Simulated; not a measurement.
# C3N4: a trial structure relaxed, part 2 of 4

The task: take a trial cell of C3N4 to zero force and stress.

DFT PBE, scalar-relativistic, plane waves, PAW.

### 4 Rough relaxation on the coarse mesh

Contents of input.yaml:

```yaml
crystal:
  lattice:
    - [0.0, 3.44464876, 3.44464876]
    - [3.44464876, 0.0, 3.44464876]
    - [3.44464876, 3.44464876, 0.0]
  atoms:
    - { symbol: C, position: [0.5, 0.0, 0.5] }
    - { symbol: C, position: [0.5, 0.0, 0.0] }
    - { symbol: C, position: [0.0, 0.0, 0.5] }
    - { symbol: C, position: [0.0, 0.5, 0.0] }
    - { symbol: C, position: [0.0, 0.5, 0.5] }
    - { symbol: C, position: [0.5, 0.5, 0.0] }
    - { symbol: "N", position: [0.857569, 0.427293, 0.857569] }
    - { symbol: "N", position: [0.142431, 0.142431, 0.142431] }
    - { symbol: "N", position: [0.857569, 0.857569, 0.857569] }
    - { symbol: "N", position: [0.572707, 0.142431, 0.142431] }
    - { symbol: "N", position: [0.857569, 0.857569, 0.427293] }
    - { symbol: "N", position: [0.427293, 0.857569, 0.857569] }
    - { symbol: "N", position: [0.142431, 0.142431, 0.572707] }
    - { symbol: "N", position: [0.142431, 0.572707, 0.142431] }
basis:
  ecutwfc: 420
kpoints:
  mp_grid: { grid: [4, 4, 4] }
hamiltonian:
  xc: pbe
scf:
  occupations: { method: gaussian, width: 0.1 }
  lower_state_search: "off"
output:
  forces: true
  stress: true
  eigenvalues: true
relax:
  adjacent_minimum: "off"
  f_tol: 0.04
  max_steps: 70
  cell: { stress_tol: 0.4 }
```

On the command line:

```sh
$ dft run input.yaml --threads 1 --pin off --max-ram 2560MiB --backend cpu --events-out ev --progress --plain --runs-dir out
```

Output:

```text
Warning: RAYON_NUM_THREADS=1 ignored (pool sized by the plan → 1); use --threads N
Engine: dft, aarch64-unknown-linux-gnu
Pseudopotentials: kind: paw
Pseudopotential: C, paw, valence charge 4, recommended cutoff 420 eV (normal), C.paw
Pseudopotential: N, paw, valence charge 5, recommended cutoff 420 eV (normal), N.paw
Functional definition: PBE
  parameter kappa = 0.804
  parameter beta = 0.06672455060314922
  exchange = pbe_x(kappa = kappa, mu = beta*pi^2/3)
  correlation = pbe_c(beta = beta)
Crystal: 14 atoms, lattice volume = 81.746 Å³
Basis set: ecut = 420 eV, 1639 PW (Γ), exchange–correlation on 72×72×72 points (8 copies of the dense FFT grid, shifted against one another)
Bands: 46, of which v1, the nominal top of the filled ones, is band 32 counted from 1 (31 counted from 0)
Symmetry: 48 space group operations
Space group: Fm-3m (ITA 225), of the structure as read, at distance tolerance 4.3e-5 Å
k-points: 8 of 64
Non-local potential: C, projectors of the file, l = 0: 2, l = 1: 2, l = 2: 1
Non-local potential: N, projectors of the file, l = 0: 2, l = 1: 2, l = 2: 1
PAW form: soft (Blöchl's): semilocal exchange-correlation on the pseudo side does not see the compensation charge
PAW one-centre angular grid: C, 110 points (default); XC on 64 Gauss nodes
PAW one-centre angular grid: N, 110 points (default); XC on 64 Gauss nodes
Initial density: superposition of atomic densities (neutral atoms: chi_scale 0, normalization atom), corrected by the library's trained network
Initial wavefunctions: pseudopotential atomic-orbital guess
Functional: x = pbe(κ = 0.804, μ = 0.2195149727645171), c = pbe(β = 0.06672455060314922)
SCF iter   1: F=—  HF=-4534.541085 eV  |F-HF|=—  |Δ(HF+E_count)|=         —  Δρ=4.27e-2  dr2=6.86e-1  ethr=1.77e-3  ⟨swp⟩=7.4  Hψ=1732  notcnv=0  defer=10
preconditioner: auto → LDOS  [insulator: Δε(μ)=0.162 eV  Ē_g=16.173 eV  σ=0.100 eV  W_gap=0.74  n_scr=26 (ndim 8)  ℏωp=32.9 eV  f_vac=0.054  D(μ)=2.04/eV (n_scr^D=14)  ε∞_Penn≈5.1  β→1.0]
SCF iter   2: F=—  HF=-4534.401188 eV  |F-HF|=—  |Δ(HF+E_count)|=   1.40e-1  Δρ=1.60e-2  dr2=1.64e-1  ethr=1.07e-3  ⟨swp⟩=2.6  Hψ=708  notcnv=0  defer=50
SCF iter   3: F=—  HF=-4534.367511 eV  |F-HF|=—  |Δ(HF+E_count)|=   3.37e-2  Δρ=6.50e-3  dr2=2.92e-2  ethr=2.57e-4  ⟨swp⟩=2.1  Hψ=583  notcnv=0  defer=50
SCF iter   4: F=—  HF=-4534.359209 eV  |F-HF|=—  |Δ(HF+E_count)|=   8.30e-3  Δρ=7.60e-4  dr2=4.00e-4  ethr=4.56e-5  ⟨swp⟩=2.0  Hψ=523  notcnv=0  defer=50
SCF iter   5: F=—  HF=-4534.359620 eV  |F-HF|=—  |Δ(HF+E_count)|=   4.10e-4  Δρ=2.65e-4  dr2=5.92e-5  ethr=6.25e-7  ⟨swp⟩=2.2  Hψ=563  notcnv=0  defer=50
SCF iter   6: F=—  HF=-4534.359625 eV  |F-HF|=—  |Δ(HF+E_count)|=   5.55e-6  Δρ=4.61e-5  dr2=2.35e-6  ethr=9.25e-8  ⟨swp⟩=2.2  Hψ=581  notcnv=0  defer=50
SCF iter   7: F=-4534.359627 eV  HF=-4534.359626 eV  |F-HF|=1.15e-7  |Δ(HF+E_count)|=   1.36e-6  Δρ=1.09e-5  dr2=6.37e-8  ethr=1.56e-10  ⟨swp⟩=15.6  Hψ=2135  notcnv=0
SCF 1 converged in 7 iterations: F = -4534.359627 eV  dr2 = 6.37e-8
relax step   1: F+E_penalty+E_count = -4534.35962654 eV  Δ(F+E_penalty+E_count) = +0.000e0 eV  max|allowed force component| = 1.853e-2 eV/Å  Δτ_max = 0.0000 Å  P = +110.461 GPa  Ω = 81.746 Å³  (7 SCF iters, dr2 threshold 1.00e-7 eV, accepted)
Crystal: 14 atoms, lattice volume = 93.636 Å³
Basis set: ecut = 420 eV, 1837 PW (Γ), exchange–correlation on 72×72×72 points (8 copies of the dense FFT grid, shifted against one another)
Initial density: handed on by an earlier stage of this run
Initial wavefunctions: those handed on with the density
iter 1 solved again at ethr=1.73e-3 eV; its pass at ethr=3.10e-3 eV (dr2=1.11e0 eV) is discarded
SCF iter   1: F=—  HF=-4539.883026 eV  |F-HF|=—  |Δ(HF+E_count)|=         —  Δρ=3.43e-2  dr2=1.10e0  ethr=1.73e-3  ⟨swp⟩=1.5  Hψ=2032  notcnv=0
preconditioner: auto → LDOS  [metal: Δε(μ)=0.096 eV  Ē_g=14.626 eV  σ=0.100 eV  W_gap=0.50  n_scr=26 (ndim 8)  ℏωp=30.7 eV  f_vac=0.054  D(μ)=2.23/eV (n_scr^D=14)  β→1.0]
SCF iter   2: F=—  HF=-4539.554655 eV  |F-HF|=—  |Δ(HF+E_count)|=   3.28e-1  Δρ=1.26e-2  dr2=7.79e-2  ethr=1.72e-3  ⟨swp⟩=3.2  Hψ=790  notcnv=0
SCF iter   3: F=—  HF=-4539.544699 eV  |F-HF|=—  |Δ(HF+E_count)|=   9.96e-3  Δρ=2.15e-3  dr2=2.85e-3  ethr=1.22e-4  ⟨swp⟩=2.1  Hψ=713  notcnv=0  defer=49
SCF iter   4: F=—  HF=-4539.544516 eV  |F-HF|=—  |Δ(HF+E_count)|=   1.83e-4  Δρ=8.46e-4  dr2=5.55e-4  ethr=4.45e-6  ⟨swp⟩=2.0  Hψ=568  notcnv=0  defer=49
SCF iter   5: F=—  HF=-4539.544415 eV  |F-HF|=—  |Δ(HF+E_count)|=   1.01e-4  Δρ=2.24e-4  dr2=3.68e-5  ethr=8.68e-7  ⟨swp⟩=2.9  Hψ=588  notcnv=0  defer=49
SCF iter   6: F=—  HF=-4539.544410 eV  |F-HF|=—  |Δ(HF+E_count)|=   4.90e-6  Δρ=4.99e-5  dr2=2.14e-6  ethr=5.76e-8  ⟨swp⟩=2.5  Hψ=570  notcnv=0  defer=49
SCF iter   7: F=-4539.544409 eV  HF=-4539.544409 eV  |F-HF|=3.38e-8  |Δ(HF+E_count)|=   3.10e-7  Δρ=1.12e-5  dr2=1.29e-7  ethr=2.19e-9  ⟨swp⟩=13.4  Hψ=1934  notcnv=0
SCF 2 converged in 7 iterations: F = -4539.544409 eV  dr2 = 1.29e-7
relax step   2: F+E_penalty+E_count = -4539.54440943 eV  Δ(F+E_penalty+E_count) = -5.185e0 eV  max|allowed force component| = 3.397e-1 eV/Å  Δτ_max = 0.0204 Å  P = +39.319 GPa  Ω = 93.636 Å³  energy of the carried Pulay correction = -7.602e-2 eV  (7 SCF iters, dr2 threshold 1.40e-6 eV, accepted)
Crystal: 14 atoms, lattice volume = 101.531 Å³
Basis set: ecut = 420 eV, 1989 PW (Γ), exchange–correlation on 72×72×72 points (8 copies of the dense FFT grid, shifted against one another)
iter 1 solved again at ethr=5.57e-4 eV; its pass at ethr=3.10e-3 eV (dr2=3.57e-1 eV) is discarded
SCF iter   1: F=—  HF=-4540.764497 eV  |F-HF|=—  |Δ(HF+E_count)|=         —  Δρ=1.90e-2  dr2=3.54e-1  ethr=5.57e-4  ⟨swp⟩=2.1  Hψ=2083  notcnv=0
preconditioner: auto → LDOS  [metal: Δε(μ)=0.091 eV  Ē_g=13.786 eV  σ=0.100 eV  W_gap=0.45  n_scr=26 (ndim 8)  ℏωp=29.5 eV  f_vac=0.058  D(μ)=3.11/eV (n_scr^D=14)  β→1.0]
SCF iter   2: F=—  HF=-4540.658582 eV  |F-HF|=—  |Δ(HF+E_count)|=   1.06e-1  Δρ=8.17e-3  dr2=4.43e-2  ethr=5.53e-4  ⟨swp⟩=2.8  Hψ=732  notcnv=0
SCF iter   3: F=—  HF=-4540.653312 eV  |F-HF|=—  |Δ(HF+E_count)|=   5.27e-3  Δρ=2.36e-3  dr2=4.69e-3  ethr=6.93e-5  ⟨swp⟩=2.0  Hψ=682  notcnv=0  defer=2
SCF iter   4: F=—  HF=-4540.652401 eV  |F-HF|=—  |Δ(HF+E_count)|=   9.11e-4  Δρ=5.04e-4  dr2=2.65e-4  ethr=7.33e-6  ⟨swp⟩=2.0  Hψ=582  notcnv=0  defer=2
SCF iter   5: F=—  HF=-4540.652358 eV  |F-HF|=—  |Δ(HF+E_count)|=   4.31e-5  Δρ=1.83e-4  dr2=3.55e-5  ethr=4.13e-7  ⟨swp⟩=2.0  Hψ=517  notcnv=0  defer=2
SCF iter   6: F=-4540.652354 eV  HF=-4540.652354 eV  |F-HF|=5.65e-8  |Δ(HF+E_count)|=   4.07e-6  Δρ=2.18e-5  dr2=4.49e-7  ethr=2.19e-9  ⟨swp⟩=9.1  Hψ=1908  notcnv=0
SCF 3 converged in 6 iterations: F = -4540.652354 eV  dr2 = 4.49e-7
relax step   3: F+E_penalty+E_count = -4540.65235406 eV  Δ(F+E_penalty+E_count) = -1.108e0 eV  max|allowed force component| = 2.022e-1 eV/Å  Δτ_max = 0.0005 Å  P = +9.159 GPa  Ω = 101.531 Å³  energy of the carried Pulay correction = -1.211e-1 eV  (6 SCF iters, dr2 threshold 1.40e-6 eV, accepted)
[... 11 lines left out ...]
relax step   4: F+E_penalty+E_count = -4540.72730353 eV  Δ(F+E_penalty+E_count) = -7.495e-2 eV  max|allowed force component| = 9.333e-2 eV/Å  Δτ_max = 0.0121 Å  P = -0.651 GPa  Ω = 104.762 Å³  energy of the carried Pulay correction = -1.385e-1 eV  (6 SCF iters, dr2 threshold 1.40e-6 eV, accepted)
[... 9 lines left out ...]
relax step   5: F+E_penalty+E_count = -4540.73170231 eV  Δ(F+E_penalty+E_count) = -4.399e-3 eV  max|allowed force component| = 5.087e-3 eV/Å  Δτ_max = 0.0045 Å  P = -0.084 GPa  Ω = 104.579 Å³  energy of the carried Pulay correction = -1.375e-1 eV  (5 SCF iters, dr2 threshold 1.06e-6 eV, accepted)
[... 10 lines left out ...]
relax step   6: F+E_penalty+E_count = -4541.18486746 eV  Δ(F+E_penalty+E_count) = -4.532e-1 eV  max|allowed force component| = 6.466e-4 eV/Å  Δτ_max = 0.0000 Å  P = +5.071 GPa  Ω = 104.579 Å³  stress off target by 5.07e0 GPa  SCF on the basis re-selected at this cell (its energy is not comparable with the rows above)  (6 SCF iters)
[... 10 lines left out ...]
relax step   7: F+E_penalty+E_count = -4541.20535031 eV  Δ(F+E_penalty+E_count) = -2.048e-2 eV  max|allowed force component| = 7.473e-5 eV/Å  Δτ_max = 0.0005 Å  P = +0.626 GPa  Ω = 106.449 Å³  energy of the carried Pulay correction = -1.235e-2 eV  (5 SCF iters, dr2 threshold 1.40e-6 eV, accepted)
[... 8 lines left out ...]
relax step   8: F+E_penalty+E_count = -4541.20384088 eV  Δ(F+E_penalty+E_count) = +1.509e-3 eV  max|allowed force component| = 1.300e-3 eV/Å  Δτ_max = 0.0001 Å  P = -0.026 GPa  Ω = 106.739 Å³  energy of the carried Pulay correction = -1.440e-2 eV  (4 SCF iters, dr2 threshold 9.81e-7 eV, accepted)
iter 1 solved again at ethr=1.91e-7 eV; its pass at ethr=3.10e-3 eV (dr2=1.22e-4 eV) is discarded
SCF iter   1: F=—  HF=-4541.221772 eV  |F-HF|=—  |Δ(HF+E_count)|=         —  Δρ=2.09e-4  dr2=6.51e-6  ethr=1.91e-7  ⟨swp⟩=3.0  Hψ=2625  notcnv=0
SCF iter   2: F=—  HF=-4541.221776 eV  |F-HF|=—  |Δ(HF+E_count)|=   4.02e-6  Δρ=3.70e-5  dr2=8.90e-7  ethr=1.02e-8  ⟨swp⟩=2.0  Hψ=625  notcnv=0
SCF iter   3: F=—  HF=-4541.221776 eV  |F-HF|=—  |Δ(HF+E_count)|=   2.01e-7  Δρ=1.68e-5  dr2=2.82e-7  ethr=1.39e-9  ⟨swp⟩=2.0  Hψ=593  notcnv=0
SCF iter   4: F=-4541.221776 eV  HF=-4541.221776 eV  |F-HF|=2.75e-9  |Δ(HF+E_count)|=   4.82e-8  Δρ=2.13e-6  dr2=3.89e-9  ethr=1.40e-11  ⟨swp⟩=7.5  Hψ=1722  notcnv=0
SCF 9 converged in 4 iterations: F = -4541.221776 eV  dr2 = 3.89e-9
relax step   9: F+E_penalty+E_count = -4541.22177558 eV  Δ(F+E_penalty+E_count) = -1.793e-2 eV  max|allowed force component| = 1.670e-3 eV/Å  Δτ_max = 0.0000 Å  P = +0.050 GPa  Ω = 106.739 Å³  stress off target by 5.00e-2 GPa  SCF on the basis re-selected at this cell (its energy is not comparable with the rows above)  (4 SCF iters)
basis re-selected at this cell: Δ(F+E_penalty+E_count) = -1.793e-2 eV, ΔP = +0.076 GPa vs the last step (what re-selecting the basis moved, of the pressure what is left beyond the Pulay correction that the steps carried, after the strain that the cell walked since its last selection, with what the two solves' SCF thresholds leave and, on support functions, any second-order correction that the steps lacked; it is no measure of the basis error at this ecutwfc). This SCF's stress stands 5.00e-2 GPa from its target on what of the cell is left free (relax.cell.stress_tol is 4.00e-1 GPa) and its largest allowed force component is 1.67e-3 eV/Å (relax.f_tol is 4.00e-2 eV/Å): within both
SCF converged after 4 iterations
Free energy (F): -4541.221776 eV
Harris-Foulkes:  -4541.221776 eV  (|F-HF|=2.75e-9)
Internal energy: -4541.209618 eV  (E = F + TS)
E sigma→0 (E₀):  -4541.215697 eV
Entropy (-TS):   -0.012157 eV (-0.868 meV/atom)
Fermi energy:    9.052525 eV
--- Per-component energies (eV) ---
  E_band       = -19.093463
  E_kinetic    = 1555.830999
  E_local      = -2529.159139  (includes V_loc(G=0)·N_el)
  E_nonlocal   = 526.957453
  E_hartree    = 779.474032
  E_xc         = -754.099621
  E_vxc        = -949.555693  (∫ρ·V_xc dr)
  E_paw        = -1604.340722  (= ΣΔE_a)
  E_vpaw       = -182.115364  (= ΣTr[D̂ρ^β])
  E_aug_tail   = 0.000707  (compensation charges beyond the density's cutoff)
  E_ewald      = -2515.873327
  E_smearing   = -0.012157  (= −TS)
  E_closure    = 0.000000  (closes the sum)
  Σ components = -4541.221776   (vs F -4541.221776, Δ=0.00e0)
--- Forces (eV/Å), atoms counted from 1 ---
  atom   1  C      0.00000000    -0.00000000    -0.00000000
  atom   2  C      0.00000000    -0.00000000     0.00000000
  atom   3  C      0.00000000    -0.00000000     0.00000000
  atom   4  C      0.00000000    -0.00000000    -0.00000000
  atom   5  C      0.00000000    -0.00000000     0.00000000
  atom   6  C      0.00000000    -0.00000000     0.00000000
  atom   7  N     -0.00166995     0.00166995    -0.00166995
  atom   8  N     -0.00166995    -0.00166995    -0.00166995
  atom   9  N      0.00166995     0.00166995     0.00166995
  atom  10  N     -0.00166995     0.00166995     0.00166995
  atom  11  N     -0.00166995    -0.00166995     0.00166995
  atom  12  N      0.00166995    -0.00166995    -0.00166995
  atom  13  N      0.00166995     0.00166995    -0.00166995
  atom  14  N      0.00166995    -0.00166995     0.00166995
  max |Σ_I F_I| component: 4.81e-17 eV/Å
--- Stress (GPa, compression-positive) ---
        0.049996      -0.000000      -0.000000
       -0.000000       0.049996      -0.000000
       -0.000000      -0.000000       0.049996
  P = ⅓ Tr σ = 0.0500 GPa (0.500 kbar)
--- Band table (eV; the first three rows and the last of 8) ---
  k-point 0: bands = ["-13.7602", "-9.7159", "-9.2571", "-9.2571", "-9.2571", "-8.6091", "-8.6091", "-8.6091", "-5.0926", "-5.0926", "-1.5352", "-1.5352", "-1.5352", "0.1629", "0.1629", "0.1629", "0.2195", "1.8978", "1.8978", "1.8978", "2.3034", "2.3034", "6.3428", "6.3428", "6.3428", "7.5317", "8.2295", "8.2295", "8.2295", "8.3089", "8.3089", "8.3089", "8.3931", "9.6034", "9.6034", "9.6034", "9.8566", "9.8566", "9.8566", "13.9415", "13.9415", "15.1334", "15.1334", "15.1334", "16.2655", "18.5754"]
  k-point 1: bands = ["-13.4529", "-11.1431", "-9.3964", "-9.3964", "-8.9667", "-8.5544", "-8.5544", "-7.5552", "-4.6343", "-4.6343", "-1.7448", "-1.3196", "-1.3196", "-0.9163", "-0.9163", "0.2415", "0.9374", "1.3592", "1.3592", "1.4203", "3.5452", "3.5452", "5.5166", "6.6453", "6.6453", "6.8022", "7.2001", "7.4495", "7.4495", "8.1785", "8.1785", "8.4611", "9.2703", "9.6334", "9.6334", "9.8238", "9.8238", "10.2366", "11.1558", "14.0409", "14.4742", "14.4742", "15.4338", "15.4338", "17.0789", "18.4706"]
  k-point 2: bands = ["-12.6617", "-12.4294", "-9.5021", "-9.5021", "-8.9818", "-8.5393", "-8.5393", "-6.7766", "-3.5783", "-3.5783", "-2.8865", "-2.8865", "-1.9599", "0.2388", "0.2388", "0.2523", "0.2523", "0.3256", "0.8743", "2.5620", "3.4070", "4.4202", "4.4202", "6.5887", "6.6078", "6.6078", "7.2147", "7.3581", "7.3581", "7.6707", "7.6707", "8.1153", "9.6851", "9.6851", "9.7405", "9.7405", "10.5097", "11.2693", "11.9275", "12.0824", "15.0833", "15.0833", "15.6572", "15.6572", "18.3036", "18.3436"]
  k-point 7: bands = ["-12.2220", "-12.2220", "-11.1167", "-10.1864", "-8.6368", "-8.6368", "-7.0650", "-5.4357", "-3.8516", "-3.6950", "-3.6950", "-3.2199", "-1.5431", "-1.5431", "-0.2778", "0.0446", "0.8672", "0.8672", "2.7864", "3.7273", "4.0822", "4.0822", "4.3756", "4.3756", "4.6567", "6.1609", "6.6040", "7.0790", "7.6462", "7.7069", "8.5883", "8.5883", "9.9465", "9.9465", "10.1014", "10.2971", "10.4235", "11.9064", "12.6761", "12.6761", "13.5093", "14.0655", "16.1656", "16.1656", "17.8139", "17.8139"]
--- Relaxed structure (7 steps of the walk, 7 accepted, 2 SCFs on fresh bases) ---
  F+E_penalty+E_count = -4541.22177558 eV   max|allowed force component| = 1.670e-3 eV/Å   (the final SCF, on the basis selected at the relaxed cell)
  cell:  # Å, volume = 106.7390 Å³
    - [-1.2228892541527178e-33, 3.764995201162683, 3.764995201162683]
    - [3.764995201162683, -9.87228668795755e-35, 3.764995201162683]
    - [3.764995201162683, 3.764995201162683, 5.063525957689992e-34]
  atoms:
    - { symbol: C, position: [0.49999999999999994, 0.0, 0.4999999999999999] }
    - { symbol: C, position: [0.49999999999999994, 0.0, 0.0] }
    - { symbol: C, position: [-1.3995120701201686e-19, -1.3995120701201686e-19, 0.49999999999999994] }
    - { symbol: C, position: [0.0, 0.49999999999999994, 0.0] }
    - { symbol: C, position: [0.0, 0.49999999999999994, 0.4999999999999999] }
    - { symbol: C, position: [0.49999999999999994, 0.49999999999999994, 0.0] }
    - { symbol: N, position: [0.8564913928756689, 0.43052582137299333, 0.8564913928756689] }
    - { symbol: N, position: [0.14350860712433103, 0.14350860712433103, 0.14350860712433103] }
    - { symbol: N, position: [0.8564913928756689, 0.8564913928756689, 0.8564913928756689] }
    - { symbol: N, position: [0.5694741786270068, 0.14350860712433103, 0.143508607124331] }
    - { symbol: N, position: [0.8564913928756689, 0.8564913928756689, 0.43052582137299333] }
    - { symbol: N, position: [0.43052582137299333, 0.8564913928756689, 0.8564913928756689] }
    - { symbol: N, position: [0.14350860712433103, 0.14350860712433103, 0.5694741786270068] }
    - { symbol: N, position: [0.14350860712433103, 0.5694741786270068, 0.143508607124331] }
```

Wall time 26 s (1 thread of Arm Neoverse V1, shared host); peak memory 0.36 GiB.

Relaxation path:

```
step  E - E(step 1) (eV/cell)  largest force component (eV/Å)  pressure (GPa)  volume (Å³)
   1                   0.0000                          0.0185          110.46        81.75
   2                  -5.1848                          0.3397           39.32        93.64
   3                  -6.2927                          0.2022            9.16       101.53
   4                  -6.3677                          0.0933           -0.65       104.76
   5                  -6.3721                          0.0051           -0.08       104.58
   6                  -6.8252                          0.0006            5.07       104.58
   7                  -6.8457                          0.0001            0.63       106.45
   8                  -6.8442                          0.0013           -0.03       106.74
   9                  -6.8621                          0.0017            0.05       106.74
```

Step 1 is the start. Steps 6, 9 each repeat the geometry before them on a plane-wave basis chosen anew, so the energy can jump there without any move.

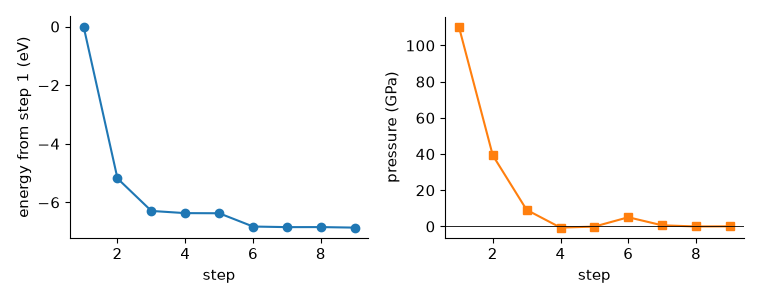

Energy and pressure along the relaxation.

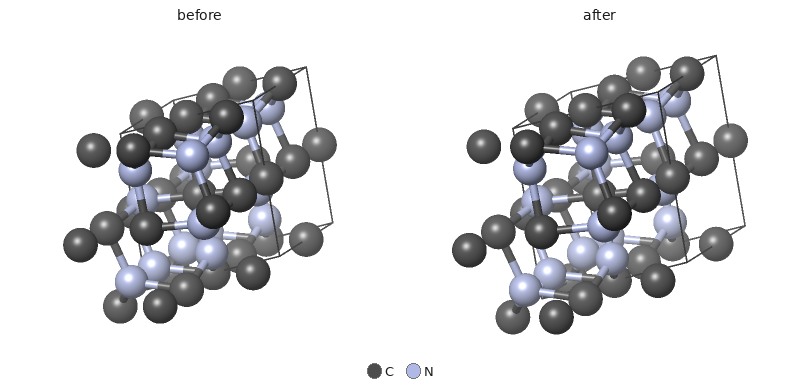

Before and after, at one scale.

|  | before | after | change |
| --- | --- | --- | --- |
| a (Å) | 4.871 | 5.325 | +9.3 % |
| b (Å) | 4.871 | 5.325 | +9.3 % |
| c (Å) | 4.871 | 5.325 | +9.3 % |
| volume (Å³/atom) | 5.84 | 7.62 | +30.6 % |
| shortest distance (Å) | 1.436 | 1.566 | +9.1 % |
| space group (0.01 Å) | Fm-3m | Fm-3m | same |

Forces and stress were held to the start's 48 operations: a distortion of lower symmetry was not tested.

(Continued in part 3 of 4.)
